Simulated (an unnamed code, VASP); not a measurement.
## HgIr: VASP beside the unnamed code

Wanted: the spread between two codes on one cell, functional and k mesh. The cell is invented: As first built, before any earlier steps moved the atoms (in the runner's words): it takes the ZnIr structure with some of its atoms replaced by other elements, volume scaled by an estimate. It may not be a known or stable phase. The cell is taken from a series of VASP runs on this material, whose earlier steps may have relaxed, scaled or displaced it; both programs get it as it stands. Valence electrons are named where the data sets of a main pair hold unlike numbers.

Method: plane waves, with VASP 6.6.1 beside it; band structure at revPBE with D3(BJ), single point at revPBE with D3(BJ) and band structure at revPBE with D3(BJ), spin-orbit coupling, in the unnamed code.

## Step 1: Set-up

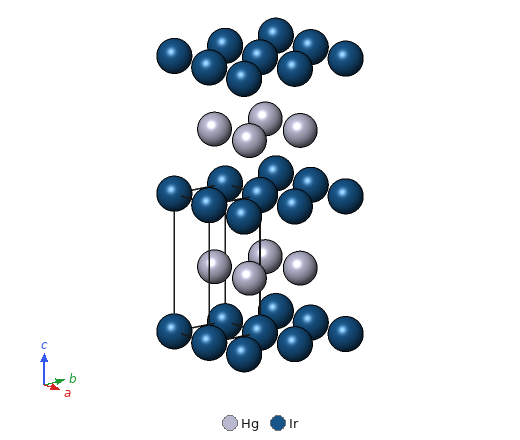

The starting structure, seen slightly off an axis (mercury light grey, iridium blue). 2×2×2 cells are drawn. Some periodic images of atoms are drawn too.

## Step 2: unnamed code: band structure, revPBE with D3(BJ)

The unnamed code runs on its default PAW (the set named soft_2) files.

A single point gives forces, pressure and levels at one fixed geometry, so differences don't come from the geometry; what else differs is listed under the comparison.

input.yaml

```yaml
crystal:
  lattice:
    - [2.8783549287, 0.0, 0.0]
    - [-1.4391774644, 2.4927290308, 0.0]
    - [0.0, 0.0, 4.6506731072]
  atoms:
    - { symbol: Hg, position: [0.66666667, 0.33333333, 0.5] }
    - { symbol: Ir, position: [0.0, 0.0, 0.0] }
hamiltonian:
  xc: revpbe
  pseudopotentials: { kind: paw }
  dispersion: d3bj
kpoints:
  mp_grid: { grid: [9, 9, 5] }
  band_path:
    path:
      - [0.0, 0.0, 0.0]
      - [0.13333, 0.0, 0.0]
      - [0.3, 0.0, 0.0]
      - [0.46667, 0.0, 0.0]
      - [0.46667, 0.06667, 0.0]
      - [0.41111, 0.17778, 0.0]
      - [0.35556, 0.28889, 0.0]
      - [0.28889, 0.28889, 0.0]
      - [0.17778, 0.17778, 0.0]
      - [0.06667, 0.06667, 0.0]
      - [0.0, 0.0, 0.03333]
      - [0.0, 0.0, 0.2]
      - [0.0, 0.0, 0.36667]
      - [0.0, 0.0, 0.5]
      - [0.16667, 0.0, 0.5]
      - [0.3, 0.0, 0.5]
      - [0.46667, 0.0, 0.5]
      - [0.46667, 0.06667, 0.5]
      - [0.41111, 0.17778, 0.5]
      - [0.35556, 0.28889, 0.5]
      - [0.28889, 0.28889, 0.5]
      - [0.17778, 0.17778, 0.5]
      - [0.06667, 0.06667, 0.5]
      - [0.5, 0.0, 0.46667]
      - [0.5, 0.0, 0.3]
      - [0.5, 0.0, 0.13333]
      - [0.33333, 0.33333, 0.0]
      - [0.33333, 0.33333, 0.16667]
      - [0.33333, 0.33333, 0.33333]
      - [0.33333, 0.33333, 0.5]
    npoints: 1
scf:
  occupations: { method: methfessel_paxton, width: 0.2 }
  n_extra_bands: 7
output:
  forces: true
  stress: true
  eigenvalues: true
```

Started as:

```console
$ dft run input.yaml --threads 2 --pin off --max-ram 4608MiB --backend cpu --events-out ev --progress --plain --runs-dir out
```

Numbers of over 12 decimals in the logs are rounded to 6 here.

Log:

```text
scf.n_extra_bands = 7 over 19 filled bands (N_el = 37.0): the run solves 26 bands
Engine: dft, aarch64-unknown-linux-gnu
Pseudopotentials: kind: paw
Pseudopotential: Hg, paw, valence charge 20, recommended cutoff 420 eV (normal), Hg.paw
Pseudopotential: Ir, paw, valence charge 17, recommended cutoff 420 eV (normal), Ir.paw
Functional definition: revPBE
  parameter kappa = 1.245
  parameter beta = 0.066725
  exchange = pbe_x(kappa = kappa, mu = beta*pi^2/3)
  correlation = pbe_c(beta = beta)
Crystal: 2 atoms, lattice volume = 33.368 Å³
Basis set: ecut = 420 eV, 663 PW (Γ), exchange–correlation on 40×40×64 points (8 copies of the dense FFT grid, shifted against one another)
Bands: 26, of which v1, the nominal top of the filled ones, is band 19 counted from 1 (18 counted from 0)
Symmetry: 12 space group operations
Space group: P-6m2 (ITA 187), of the structure as read, at distance tolerance 3.2e-5 Å
k-points: 36 of 405 (time reversal used)
Non-local potential: Hg, projectors of the file, l = 0: 3, l = 1: 2, l = 2: 2, l = 3: 1
Non-local potential: Ir, projectors of the file, l = 0: 3, l = 1: 2, l = 2: 2, l = 3: 1
PAW form: soft (Blöchl's): semilocal exchange-correlation on the pseudo side does not see the compensation charge
PAW frozen core: Hg, regenerated for the run's functional, and the local potential with it (the file was generated under x = pbe(κ = 0.804, μ = 0.219515), c = pbe(β = 0.066725))
PAW frozen core: Ir, regenerated for the run's functional, and the local potential with it (the file was generated under x = pbe(κ = 0.804, μ = 0.219515), c = pbe(β = 0.066725))
PAW one-centre angular grid: Hg, 590 points (default); XC on 64 Gauss nodes
PAW one-centre angular grid: Ir, 590 points (default); XC on 64 Gauss nodes
Initial density: superposition of atomic densities (neutral atoms: chi_scale 0, normalization atom), corrected by the library's trained network
Initial wavefunctions: pseudopotential atomic-orbital guess
Functional: x = revpbe(κ = 1.245, μ = 0.219515), c = pbe(β = 0.066725)
SCF iter   1: F=—  HF=-25769.863575 eV  |F-HF|=—  |Δ(HF+E_count)|=         —  Δρ=9.00e-3  dr2=2.14e-2  ethr=1.77e-3  ⟨swp⟩=4.3  Hψ=3590  notcnv=0  defer=6
preconditioner: auto → Kerker (q_TF=auto, 2.776 Å⁻¹)  [metal: Δε(μ)=0.122 eV  Ē_g=14.454 eV  σ=0.200 eV  W_gap=0.46  n_scr=10 (ndim 8)  ℏωp=29.5 eV  f_vac=0.000  D(μ)=1.40/eV (n_scr^D=10)]
SCF iter   2: F=—  HF=-25769.861894 eV  |F-HF|=—  |Δ(HF+E_count)|=   1.68e-3  S|Δr|=    0.00e0  Δρ=4.53e-3  dr2=6.77e-3  ethr=5.79e-5  ⟨swp⟩=1.0  Hψ=1224  notcnv=0  defer=5
SCF iter   3: F=—  HF=-25769.861144 eV  |F-HF|=—  |Δ(HF+E_count)|=   7.50e-4  S|Δr|=    0.00e0  Δρ=9.14e-4  dr2=4.51e-4  ethr=1.83e-5  ⟨swp⟩=2.1  Hψ=1156  notcnv=0  defer=5
SCF iter   4: F=—  HF=-25769.861050 eV  |F-HF|=—  |Δ(HF+E_count)|=   9.36e-5  S|Δr|=    0.00e0  Δρ=2.33e-4  dr2=3.89e-5  ethr=1.22e-6  ⟨swp⟩=1.8  Hψ=1010  notcnv=0  defer=5
SCF iter   5: F=—  HF=-25769.861033 eV  |F-HF|=—  |Δ(HF+E_count)|=   1.67e-5  S|Δr|=    0.00e0  Δρ=7.65e-5  dr2=2.07e-6  ethr=1.05e-7  ⟨swp⟩=2.4  Hψ=1178  notcnv=0  defer=5
SCF iter   6: F=—  HF=-25769.861033 eV  |F-HF|=—  |Δ(HF+E_count)|=   8.10e-8  S|Δr|=    0.00e0  Δρ=1.92e-5  dr2=1.11e-7  ethr=5.61e-9  ⟨swp⟩=2.3  Hψ=1188  notcnv=0  defer=5
SCF iter   7: F=-25769.861033 eV  HF=-25769.861033 eV  |F-HF|=3.51e-9  |Δ(HF+E_count)|=  3.57e-10  S|Δr|=    0.00e0  Δρ=5.82e-6  dr2=7.12e-9  ethr=2.70e-10  ⟨swp⟩=8.0  Hψ=3612  notcnv=0
SCF 1 converged in 7 iterations: F = -25769.861033 eV  dr2 = 7.12e-9
  greatest PAW one-centre occupation: 1.000 electrons in one spin orbital (limit 2), on the Hg atom at site 0 (counted from 0), in its partial waves of l = 0
NSCF: frozen V_eff on 30 k-points
SCF converged after 7 iterations
Stability not checked: this state was not tested for a lower state beside it, because cold or Methfessel-Paxton smearing, or corrected tetrahedra, fill the levels in a way that the test cannot read (fill_not_monotonic; see scf.lower_state_search)
Free energy (F): -25769.861033 eV
Harris-Foulkes:  -25769.861033 eV  (|F-HF|=3.51e-9)
Internal energy: -25769.864377 eV  (E = F + TS)
E sigma→0 (E₀):  -25769.861869 eV
Entropy (-TS):   0.003344 eV (1.672 meV/atom)
Fermi energy:    21.723018 eV
--- Per-component energies (eV) ---
  E_band       = -391.654810
  E_kinetic    = 1229.194308
  E_local      = -3228.357784  (includes V_loc(G=0)·N_el)
  E_nonlocal   = 143.826152
  E_hartree    = 1348.694839
  E_xc         = -489.590076
  E_vxc        = -563.512486  (∫ρ·V_xc dr)
  E_paw        = -19186.725113  (= ΣΔE_a)
  E_vpaw       = -670.198205  (= ΣTr[D̂ρ^β])
  E_aug_tail   = 0.001042  (compensation charges beyond the density's cutoff)
  E_ewald      = -5584.485934
  E_disp       = -2.356798  (pairwise vdW)
  E_core_change = -0.065013  (= ΣΔE_core)
  E_smearing   = 0.003344  (= −TS)
  E_closure    = 0.000000  (closes the sum)
  Σ components = -25769.861033   (vs F -25769.861033, Δ=0.00e0)
--- Forces (eV/Å), atoms counted from 1 ---
  atom   1  Hg     0.00000000    -0.00000000     0.00000000
  atom   2  Ir    -0.00000000     0.00000000     0.00000000
  max |Σ_I F_I| component: 3.70e-17 eV/Å
--- Stress (GPa, compression-positive) ---
       -1.334894      -0.000000       0.000000
       -0.000000      -1.334894       0.000000
        0.000000       0.000000      -1.655018
  P = ⅓ Tr σ = -1.4416 GPa (-14.416 kbar)
--- Band table (eV; the first three rows and the last of 36) ---
  k-point 0: bands = [... 15 lower, 19.4852, 19.4852, 20.3946, 21.6439, 21.6439, 25.3881, 35.3302, 37.3700, ... 3 higher]
  k-point 1: bands = [... 15 lower, 19.2935, 19.5461, 19.5461, 21.6388, 21.6388, 27.4936, 34.8512, 37.0447, ... 3 higher]
  k-point 2: bands = [... 15 lower, 18.5286, 19.6583, 19.6583, 21.6156, 21.6156, 31.2427, 34.3794, 35.9772, ... 3 higher]
  k-point 35: bands = [... 15 lower, 18.8055, 19.4122, 21.1470, 24.5389, 25.0908, 26.7549, 27.3520, 28.0272, ... 3 higher]
```

Elapsed: 4.3 s, on 2 threads of Arm Neoverse N1, shared host; peak memory 0.31 GiB; 8 s of CPU time.

The column dr2 measures how far the density is from self-consistency, as an energy; F and HF (Harris–Foulkes) agree once it is small.

## Step 3: VASP: band structure, revPBE with D3(BJ)

The same cell, functional, mesh and smearing now go to VASP, with its own data sets.

Lines of VASP's logs that name or quote its potential files are left out.

INCAR

```
SYSTEM = HgIr
PREC = Accurate
ENCUT = 400
EDIFF = 1E-06
NELM = 100
ISMEAR = 1
SIGMA = 0.2
LREAL = .FALSE.
ALGO = Normal
GGA = RE
IVDW = 12
NBANDS = 22
LORBIT = 11
LWAVE = .FALSE.
LCHARG = .FALSE.
```

POSCAR

```
HgIr
1.0
    2.8783549287      0.0000000000      0.0000000000
   -1.4391774644      2.4927290308      0.0000000000
    0.0000000000      0.0000000000      4.6506731072
Hg Ir
1 1
Direct
    0.6666666700      0.3333333300      0.5000000000
    0.0000000000      0.0000000000      0.0000000000
```

KPOINTS

```
Automatic mesh
0
Gamma
9 9 5
0 0 0
```

KPOINTS_OPT

```
Line mode
16
Line-mode
Reciprocal
  0.00000000   0.00000000   0.00000000 GAMMA
  0.50000000   0.00000000   0.00000000 M

  0.50000000   0.00000000   0.00000000 M
  0.33333333   0.33333333   0.00000000 K

  0.33333333   0.33333333   0.00000000 K
  0.00000000   0.00000000   0.00000000 GAMMA

  0.00000000   0.00000000   0.00000000 GAMMA
  0.00000000   0.00000000   0.50000000 A

  0.00000000   0.00000000   0.50000000 A
  0.50000000   0.00000000   0.50000000 L

  0.50000000   0.00000000   0.50000000 L
  0.33333333   0.33333333   0.50000000 H

  0.33333333   0.33333333   0.50000000 H
  0.00000000   0.00000000   0.50000000 A

  0.50000000   0.00000000   0.50000000 L
  0.50000000   0.00000000   0.00000000 M

  0.33333333   0.33333333   0.00000000 K
  0.33333333   0.33333333   0.50000000 H
```

The projector-augmented-wave data sets are Hg and Ir (PBE family, release 64).

Started as:

```console
$ mpirun -np 1 vasp_std
```

Log:

```text
[banner, memory and clock lines left out]
running    1 mpi-ranks, on    1 nodes
 distrk:  each k-point on    1 cores,    1 groups
 distr:  one band on    1 cores,    1 groups

 POSCAR found type information on POSCAR HgIr
 POSCAR found :  2 types and       2 ions
|                                                                             |
|               ----> ADVICE to this user running VASP <----                  |
|                                                                             |
|     You enforced a specific xc type in the INCAR file but a different       |
|     [... a line on the potential file left out ...]
|     I HOPE YOU KNOW WHAT YOU ARE DOING!                                     |
|                                                                             |

 LDA part: xc-table for (Slater+PW92), standard interpolation
 POSCAR, INCAR and KPOINTS ok, starting setup
 FFT: planning ... GRIDC
 FFT: planning ... GRID_SOFT
 FFT: planning ... GRID
 WAVECAR not read
 entering main loop
       N       E                     dE             d eps       ncg     rms          rms(c)
DAV:   1     0.151633255845E+03    0.15163E+03   -0.82661E+03  1616   0.747E+02
DAV:   2    -0.359329428401E+01   -0.15523E+03   -0.14388E+03  1698   0.245E+02
DAV:   3    -0.737182261158E+01   -0.37785E+01   -0.37595E+01  1952   0.437E+01
DAV:   4    -0.739803152331E+01   -0.26209E-01   -0.26203E-01  1836   0.340E+00
DAV:   5    -0.739856130240E+01   -0.52978E-03   -0.52977E-03  1952   0.502E-01    0.143E+01
DAV:   6    -0.695402388712E+01    0.44454E+00   -0.49688E-01  1838   0.953E+00    0.101E+01
DAV:   7    -0.686941161663E+01    0.84612E-01   -0.36685E-01  1896   0.525E+00    0.220E+00
DAV:   8    -0.685355649197E+01    0.15855E-01   -0.74921E-02  1890   0.240E+00    0.118E+00
DAV:   9    -0.685198005735E+01    0.15764E-02   -0.82313E-03  1830   0.104E+00    0.162E-01
DAV:  10    -0.685190828034E+01    0.71777E-04   -0.44450E-04  1896   0.145E-01    0.938E-02
DAV:  11    -0.685191615026E+01   -0.78699E-05   -0.24797E-05  1864   0.466E-02    0.112E-02
DAV:  12    -0.685191773694E+01   -0.15867E-05   -0.22271E-06  1788   0.110E-02    0.519E-03
DAV:  13    -0.685191782650E+01   -0.89561E-07   -0.30570E-07   984   0.531E-03
   1 F= -.92083756E+01 E0= -.92090556E+01  d E =0.204024E-02
 Start KPOINTS_OPT (optional k-point list driver)
k-point batch [1-36\144]
       N       E                     dE             ncg
DAV:   1     0.654249137204E+04   -0.15514E+05     1600
DAV:   2     0.120086060623E+04   -0.53416E+04     1692
DAV:   3     0.106754693345E+04   -0.13331E+03     1940
DAV:   4     0.106661392624E+04   -0.93301E+00     1874
DAV:   5     0.106659425457E+04   -0.19672E-01     1954
DAV:   6     0.106659370574E+04   -0.54884E-03     1982
DAV:   7     0.106659369045E+04   -0.15287E-04     1910
DAV:   8     0.106659369002E+04   -0.42807E-06     1342
[...]
k-point batch [109-144\144]
       N       E                     dE             ncg
DAV:   1     0.654201131078E+04   -0.20620E+05     1632
DAV:   2     0.131314652612E+04   -0.52289E+04     1734
DAV:   3     0.117515029933E+04   -0.13800E+03     1896
DAV:   4     0.117415454935E+04   -0.99575E+00     1832
DAV:   5     0.117413372508E+04   -0.20824E-01     1878
DAV:   6     0.117413311294E+04   -0.61214E-03     2002
DAV:   7     0.117413309682E+04   -0.16121E-04     1828
DAV:   8     0.117413309636E+04   -0.45989E-06     1304
```

From OUTCAR (step 3):

```text
ion  position               nearest neighbor table
   1  0.667  0.333  0.500-   2 2.86   2 2.86   2 2.86   2 2.86   2 2.86   2 2.86
   2  0.000  0.000  0.000-   1 2.86   1 2.86   1 2.86   1 2.86   1 2.86   1 2.86

  LATTYP: Found a hexagonal cell.
 ALAT       =     2.8783549287
 C/A-ratio  =     1.6157399704

 Subroutine GETGRP returns: Found 12 space group operations
 (whereof 12 operations were pure point group operations)

The static configuration has the point symmetry D_3h.

 Found     36 irreducible k-points:

   k-points           NKPTS =     36   k-points in BZ     NKDIM =     36   number of bands    NBANDS=     22

   dimension x,y,z NGX =    20 NGY =   20 NGZ =   30
   dimension x,y,z NGXF=    40 NGYF=   40 NGZF=   60

   ENCUT  =  400.0 eV  29.40 Ry    5.42 a.u.   4.69  4.69  7.58*2*pi/ulx,y,z

   NELECT =      21.0000    total number of electrons

 k-points in reciprocal lattice and weights: Automatic mesh
   0.00000000  0.00000000  0.00000000       0.002
   0.11111111  0.00000000  0.00000000       0.015
   0.22222222 -0.00000000  0.00000000       0.015
   0.33333333 -0.00000000  0.00000000       0.015
   0.44444444 -0.00000000  0.00000000       0.015
   0.11111111  0.11111111  0.00000000       0.015
   0.22222222  0.11111111  0.00000000       0.030
   0.33333333  0.11111111  0.00000000       0.030
   0.44444444  0.11111111  0.00000000       0.015
[...]
0.33333333  0.22222222  0.40000000       0.059
   0.33333333  0.33333333  0.40000000       0.010

 average (electrostatic) potential at core
       1 -37.3313       2 -51.3694

 E-fermi :   6.6102

 k-point     1 :       0.0000    0.0000    0.0000
  band No.  band energies     occupation
    ...
      8       4.3703      2.00000
      9       4.3703      2.00000
     10       5.2923      2.00000
     11       6.5505      1.48120
     12       6.5505      1.48120
     13      10.2717     -0.00000
     14      20.9530      0.00000
     15      23.1846      0.00000
     16      23.5649      0.00000
     17      24.5038      0.00000
    ...

 k-point     2 :       0.1111    0.0000    0.0000
  band No.  band energies     occupation
    ...
      7       2.4453      2.00000
      8       4.1745      2.00000
      9       4.6085      2.00000
     10       4.6779      2.00000
     11       6.5221      1.67148
     12       7.7022     -0.00000
     13      10.2538     -0.00000
     14      20.5630      0.00000
     15      22.2366      0.00000
     16      22.7230      0.00000
    ...

 k-point     3 :       0.2222   -0.0000    0.0000
  band No.  band energies     occupation
    ...
      7       2.8987      2.00000
      8       3.8599      2.00000
      9       4.1229      2.00000
     10       5.5344      2.00000
     11       6.4498      1.98107
     12       9.6813     -0.00000
     13      10.2465     -0.00000
     14      16.6705      0.00000
     15      20.1169      0.00000
     16      22.5187      0.00000
    ...

 Edisp (eV)   -2.35646

  Total       0.00651     0.00651     0.00436    -0.00000     0.00000     0.00000
  in kB       0.31247     0.31247     0.20922    -0.00000     0.00000     0.00000
  external pressure =        0.28 kB  Pullay stress =        0.00 kB

  energy-cutoff  :      400.00
  volume of cell :       33.37
      direct lattice vectors                 reciprocal lattice vectors
     2.878354929  0.000000000  0.000000000     0.347420671  0.200583374  0.000000000
    -1.439177464  2.492729031  0.000000000     0.000000000  0.401166748  0.000000000
     0.000000000  0.000000000  4.650673107     0.000000000  0.000000000  0.215022638

 POSITION                                       TOTAL-FORCE (eV/Angst)
 -----------------------------------------------------------------------------------
      1.43918      0.83091      2.32534         0.000000      0.000000      0.000000
      0.00000      0.00000      0.00000        -0.000000     -0.000000      0.000000
 -----------------------------------------------------------------------------------
    total drift:                               -0.000003      0.000003      0.000000

  FREE ENERGIE OF THE ION-ELECTRON SYSTEM (eV)
  ---------------------------------------------------
  free  energy   TOTEN  =        -9.2083755701 eV

  energy  without entropy=       -9.2104158070  energy(sigma->0) =       -9.20905565

 total charge
# of ion       s       p       d       tot
------------------------------------------
    1        0.753   0.548   9.360  10.661
    2        0.560   0.493   7.019   8.072
--------------------------------------------------
tot          1.313   1.040  16.379  18.732

[... 3 further parts left out ...]
```

The run ends at a pressure of 0.03 GPa.

## Step 4: Comparison

Known differences besides the potentials themselves: the data sets hold 37 valence electrons in the unnamed code (on its default PAW (the set named soft_2) files) and 21 in VASP; the cutoff is 420 eV in the unnamed code and 400 eV in VASP; the unnamed code makes its cores anew for this functional, VASP keeps those of its PBE data sets; VASP leaves aspherical gradient terms in its spheres out (LASPH is not set), the unnamed code keeps them. Total energies have different zeros and are not compared.

The two programs side by side:

```
                                        quantity  unnamed  VASP  difference
                                  pressure (GPa)   -1.44  0.03       -1.47
pressure without the unnamed code's Pulay correction (GPa)   -1.51  0.03       -1.54
```

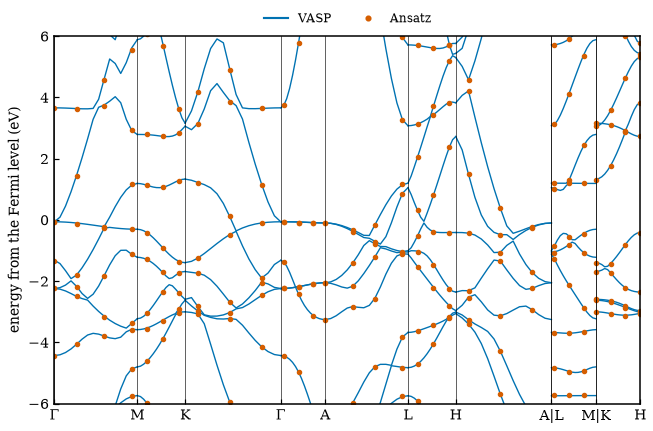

Bands from VASP (lines) and levels from the unnamed code (dots). Dots without a line are higher empty bands that the VASP plot leaves out.

Levels from 3 eV below to 2 eV above the Fermi level differ by 13 meV r.m.s. and 27 meV at most; each VASP level is matched to the nearest of the unnamed code, which flatters the figure a little. The unnamed code's pressure holds a Pulay correction of 0.07 GPa; VASP's holds none.

## Step 5: What the set-up changes

Further runs change the set-up of one program: the unnamed code's method, potentials or start, or VASP's data sets, cutoff or form of LDA. The table gives that difference for each run.

```
                                       run  pressure (GPa)
                                  as above            -1.5
  the unnamed code's larger PAW set (cutoff 1000 eV)            -1.4
norm-conserving potentials (cutoff 925 eV)            -1.4
```

Wall times of the further runs, in the table's order: the unnamed code 22 s and the unnamed code 14 s, on 2 threads of Arm Neoverse N1, shared host.

[end of part 1 of 2]

[Lines on the potential files, build, host, timing and source positions are cut from VASP's logs without a mark.]

[Logs are printed without paths, hosts, clocks, repeated set-up lines and the standing remarks that a program may print on its own settings, such as how far it seeks lower states.]

[Hosts, paths, dates, database ids (printed as entryN), source tags and the programs' standing remarks are cut or masked in the printed files.]
